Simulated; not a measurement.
# Light absorbed by a sheet of ZnF₂

A sheet of ZnF₂, a = 3.406 Å in the plane. Its cell was built from a single layer of ZnCl₂, with all Cl replaced by F. The program computed the response with PBE, from independent transitions between the bands, on a mesh of 18 × 18 × 1 k-points, with Gaussian lines of 0.17 eV full width. The curve is for a free sheet in a vacuum, with light falling on it at a right angle.

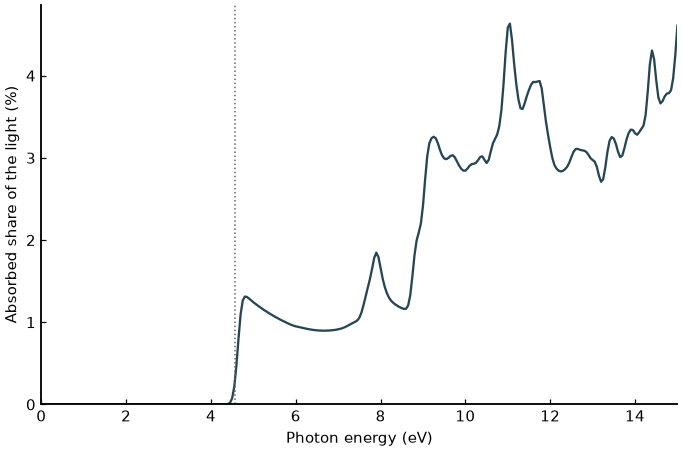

The dotted line marks the smallest vertical gap on the mesh, 4.56 eV. In the range drawn absorption is strongest at 11.1 eV, where the sheet takes up 4.6 % of the light. The first maximum lies at 4.8 eV with 1.3 %.

The attraction between electron and hole, which binds excitons especially strongly in sheets, is left out. Local fields are left out too. PBE as a rule gives too small a gap, which the missing attraction, strong in sheets, offsets in part. Whether the sheet is stable in this form isn't tested.

Run time: 18 s on 4 threads of AMD EPYC 7B13 (Zen 3), shared host (SCF and optical response, PBE, ZnF2, 3 atoms, k-mesh 7×7×1, cutoff 420 eV, dense mesh 18×18×1).
